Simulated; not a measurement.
# ε₂ of PbTe: r²SCAN, LDA and PBE compared

PbTe (space group Fm3̄m, No. 225), with a = 6.462 Å. The same cell was run with r²SCAN, LDA and PBE on 8 × 8 × 8 k-points, for independent particles. The plot shows ε₂.

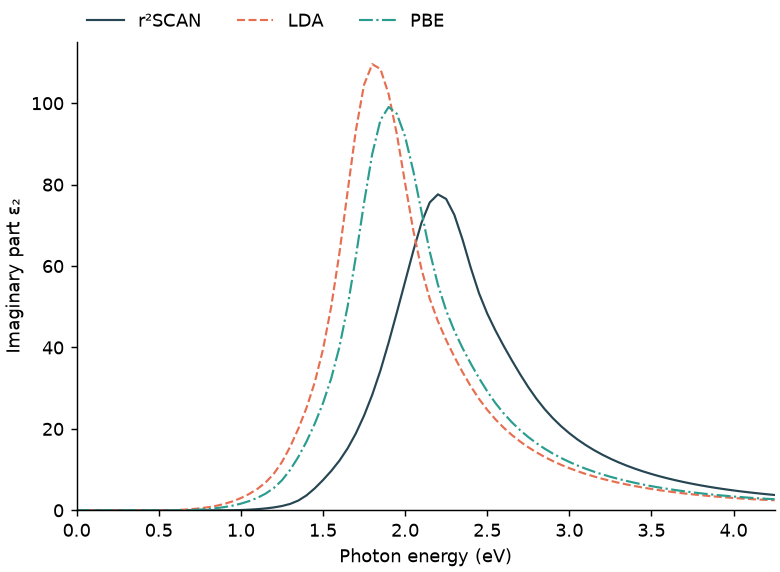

| functional | smallest vertical gap (eV) | ε∞ | one peak of ε₂ (eV) |
| --- | --- | --- | --- |
| r²SCAN | 1.02 | 23.43 | 2.2 |
| LDA | 0.65 | 32.05 | 1.8 |
| PBE | 0.73 | 29.30 | 1.9 |

r²SCAN opens the widest vertical gap, 1.02 eV, 0.37 eV more than LDA, and has the lowest ε∞. Small bumps can be left over from the k-mesh. Local fields are left out. These functionals as a rule give too small a gap, while the missing spin–orbit coupling, sizeable for Pb and Te, as a rule widens it.

Values given without a source come from calculations.

Wall times of the underlying runs (SCF and optical response, TePb, 2 atoms, k-mesh 6×6×6, dense mesh 8×8×8), all on 4 threads of Arm Neoverse V2, shared host:

| level | cutoff | wall time |
| --- | --- | --- |
| PBE | 420 eV | 24 s |
| r2SCAN | 500 eV | 31 s |
| LDA | 420 eV | 24 s |
